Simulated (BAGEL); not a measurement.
# C3H3N (acrylonitrile) at B3LYP/6-311+G(d,p) (density fitting with cc-pvqz-jkfit)

Aim: the energy change on altering one bond length of C3H3N (acrylonitrile) at B3LYP/6-311+G** (density fitting with cc-pvqz-jkfit), from 2 runs. 

The calculation is run with BAGEL 1.2.2.

1 further run of the same task is left out (set aside as unsound or not needed). Runs told in other sessions of the task aren't counted.

**Measured values to compare with.**

NIST CCCBDB quotes, for the gas: dipole moment 3.87 D.

The results are compared with them further down.

## Step 1: The molecule

C3H3N: 7 atoms, total charge 0, spin state singlet. SMILES: `C=CC#N`. The coordinates come from a PBE0-D4/def2-TZVP relaxation.

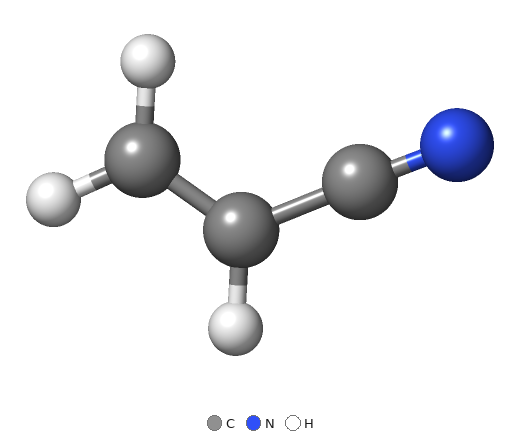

The structure, seen from a chosen angle (carbon grey, nitrogen blue, hydrogen white).

## Step 2: The energy at B3LYP/6-311+G(d,p) (density fitting with cc-pvqz-jkfit)

Contents of calc.json:

```json
{ "bagel" : [

{
  "title" : "molecule",
  "basis" : "6-311+gss.json",
  "df_basis" : "cc-pvqz-jkfit",
  "angstrom" : "true",
  "geometry" : [
    { "atom" : "C", "xyz" : [      -0.540840,       0.829550,      -0.350560 ] },
    { "atom" : "C", "xyz" : [       0.371580,       0.105220,       0.289410 ] },
    { "atom" : "C", "xyz" : [       0.413320,      -1.315880,       0.218830 ] },
    { "atom" : "N", "xyz" : [       0.465120,      -2.465750,       0.175380 ] },
    { "atom" : "H", "xyz" : [      -1.304630,       0.366690,      -0.963300 ] },
    { "atom" : "H", "xyz" : [      -0.540500,       1.909410,      -0.272510 ] },
    { "atom" : "H", "xyz" : [       1.135950,       0.570750,       0.902750 ] }
  ]
},

{ "title" : "ks", "xc_func" : "b3lyp" },

{ "title" : "print", "file" : "orbitals.molden", "orbitals" : "true" }

]}
```

The basis set 6-311+G** is read from a file made from the Basis Set Exchange's data (not shown).

Launch:

```sh
$ BAGEL_NUM_THREADS=1 BAGEL calc.json > calc.out
```

The log of the run:

```text
* using 1 threads per process

  ===============================================================
  ===============================================================

  *** Geometry ***

  { "atom" : "C", "xyz" : [     -1.022039,      1.567622,     -0.662462 ] },
  { "atom" : "C", "xyz" : [      0.702184,      0.198837,      0.546906 ] },
  { "atom" : "C", "xyz" : [      0.781062,     -2.486653,      0.413529 ] },
  { "atom" : "N", "xyz" : [      0.878949,     -4.659592,      0.331420 ] },
  { "atom" : "H", "xyz" : [     -2.465393,      0.692944,     -1.820373 ] },
  { "atom" : "H", "xyz" : [     -1.021397,      3.608262,     -0.514969 ] },
  { "atom" : "H", "xyz" : [      2.146634,      1.078561,      1.705950 ] },

  Number of auxiliary basis functions:      577

  Since a DF basis is specified, we compute 2- and 3-index integrals:
    o Being stored without compression. Storage requirement is 0.052 GB

  Number of basis functions:      106
  Number of electrons      :       28

    * METHOD: MOLECULE                             0.38

  *** Kohn-Sham DFT ***

    * Removing 11920 points whose weight is below 1.00e-10
    * Grid points: 92422

  === Nuclear Repulsion ===
    90.5293706543

       - DIIS with orbital gradients will be used.

  === KS iteration (b3lyp / 6-311+gss.json) ===
      0       -127.49599368          0.20170606           0.37
      1       -121.00189356          0.18059281           0.35
      2       -119.98394913          0.20411603           0.35
      3       -156.81729511          0.13657150           0.34
      4       -168.28350888          0.08668696           0.35
      5       -169.52726052          0.05758807           0.35
      6       -170.66564802          0.02354658           0.35
      7       -170.63021586          0.02707529           0.34
      8       -170.87456701          0.00525297           0.34
      9       -170.88009659          0.00304107           0.35
     10       -170.88227994          0.00130428           0.35
     11       -170.88276089          0.00023994           0.35
     12       -170.88277785          0.00004982           0.35
     13       -170.88277819          0.00004030           0.35
     14       -170.88277865          0.00001142           0.36
     15       -170.88277868          0.00000401           0.35
     16       -170.88277868          0.00000068           0.35
     17       -170.88277868          0.00000066           0.34
     18       -170.88277868          0.00000011           0.36
     19       -170.88277868          0.00000004           0.38
     20       -170.88277868          0.00000001           0.37
    * SCF iteration converged.

    * Permanent dipole moment:
           (    0.185998,    -1.579231,     0.027441) a.u.

    * METHOD: KS                                   7.93

    * METHOD: PRINT                                0.03

  ===============================================================
```

Run time: 8.7 s. Hardware: 1 thread of Arm Neoverse V1, shared host; peak memory 0.46 GiB.

## Step 3: The distorted shape, same level

Contents of job.json:

```json
{ "bagel": [

{
  "title": "molecule",
  "basis": "6-311+gss.json",
  "df_basis": "cc-pvqz-jkfit",
  "angstrom": true,
  "geometry": [
    { "atom": "C", "xyz": [   -0.814541,    1.046829,   -0.542533 ] },
    { "atom": "C", "xyz": [    0.371580,    0.105220,    0.289410 ] },
    { "atom": "C", "xyz": [    0.413320,   -1.315880,    0.218830 ] },
    { "atom": "N", "xyz": [    0.465120,   -2.465750,    0.175380 ] },
    { "atom": "H", "xyz": [   -1.578331,    0.583969,   -1.155273 ] },
    { "atom": "H", "xyz": [   -0.814201,    2.126689,   -0.464483 ] },
    { "atom": "H", "xyz": [    1.135950,    0.570750,    0.902750 ] }
  ]
},
{
  "title": "ks",
  "xc_func": "b3lyp"
},
{
  "title": "print",
  "file": "orbitals.molden",
  "orbitals": true
}

]}
```

The basis set 6-311+G** is read from a file made from the Basis Set Exchange's data (not shown).

Launch:

```sh
$ BAGEL_NUM_THREADS=1 BAGEL job.json > job.out
```

The log of the run:

```text
* using 1 threads per process

  ===============================================================
  ===============================================================

  *** Geometry ***

  { "atom" : "C", "xyz" : [     -1.539259,      1.978220,     -1.025239 ] },
  { "atom" : "C", "xyz" : [      0.702184,      0.198837,      0.546906 ] },
  { "atom" : "C", "xyz" : [      0.781062,     -2.486653,      0.413529 ] },
  { "atom" : "N", "xyz" : [      0.878949,     -4.659592,      0.331420 ] },
  { "atom" : "H", "xyz" : [     -2.982613,      1.103541,     -2.183150 ] },
  { "atom" : "H", "xyz" : [     -1.538617,      4.018860,     -0.877746 ] },
  { "atom" : "H", "xyz" : [      2.146634,      1.078561,      1.705950 ] },

  Number of auxiliary basis functions:      577

  Since a DF basis is specified, we compute 2- and 3-index integrals:
    o Being stored without compression. Storage requirement is 0.052 GB

  Number of basis functions:      106
  Number of electrons      :       28

    * METHOD: MOLECULE                             0.38

  *** Kohn-Sham DFT ***

    * Removing 11159 points whose weight is below 1.00e-10
    * Grid points: 93183

  === Nuclear Repulsion ===
    84.5786122449

       - DIIS with orbital gradients will be used.

  === KS iteration (b3lyp / 6-311+gss.json) ===
      0       -123.05854760          0.18581835           0.36
      1       -105.58482146          0.17478992           0.35
      2       -125.84537717          0.17933035           0.34
      3       -153.55458382          0.13850735           0.34
      4       -168.10521103          0.08588292           0.35
      5       -165.42916124          0.08665925           0.35
      6       -170.59662905          0.02208047           0.36
      7       -170.63861455          0.01941601           0.35
      8       -170.75923323          0.01087711           0.36
      9       -170.79431396          0.00233594           0.35
     10       -170.79606633          0.00057422           0.36
     11       -170.79617603          0.00016337           0.36
     12       -170.79618241          0.00007725           0.35
     13       -170.79618428          0.00002116           0.36
     14       -170.79618410          0.00003110           0.36
     15       -170.79618441          0.00000378           0.35
     16       -170.79618441          0.00000137           0.36
     17       -170.79618441          0.00000081           0.36
     18       -170.79618441          0.00000017           0.36
     19       -170.79618441          0.00000008           0.36
     20       -170.79618441          0.00000004           0.39
     21       -170.79618441          0.00000001           0.39
     22       -170.79618441          0.00000001           0.37
    * SCF iteration converged.

    * Permanent dipole moment:
           (    0.268122,    -1.602040,     0.088085) a.u.

    * METHOD: KS                                   8.78

    * METHOD: PRINT                                0.03

  ===============================================================
```

It took 9.6 s on 1 thread of Arm Neoverse V1, shared host; peak memory 0.47 GiB.

## Step 4: Results

At B3LYP/6-311+G** (density fitting with cc-pvqz-jkfit):

| quantity | value |
| --- | --- |
| first shape: total energy | -170.88278 Eh |
| first shape: dipole moment | 4.04 D |
| first shape: HOMO energy | -8.27 eV |
| first shape: LUMO energy | -1.98 eV |
| first shape: HOMO–LUMO gap | 6.29 eV |
| distorted shape: total energy | -170.79618 Eh |
| distorted shape: dipole moment | 4.13 D |
| distorted shape: HOMO energy | -7.29 eV |
| distorted shape: LUMO energy | -3.44 eV |
| distorted shape: HOMO–LUMO gap | 3.85 eV |
| energy change with the C1–C2 bond stretched from 1.329 to 1.728 Å | 2.356 eV |

In words: With the C1–C2 bond stretched from 1.329 to 1.728 Å the energy rises by 2.36 eV (227 kJ/mol). The first shape isn't relaxed at this level, so the change isn't measured from a minimum. The measured dipole moment is 3.87 D (NIST CCCBDB); the computed value is 0.17 D (4 %) too high.
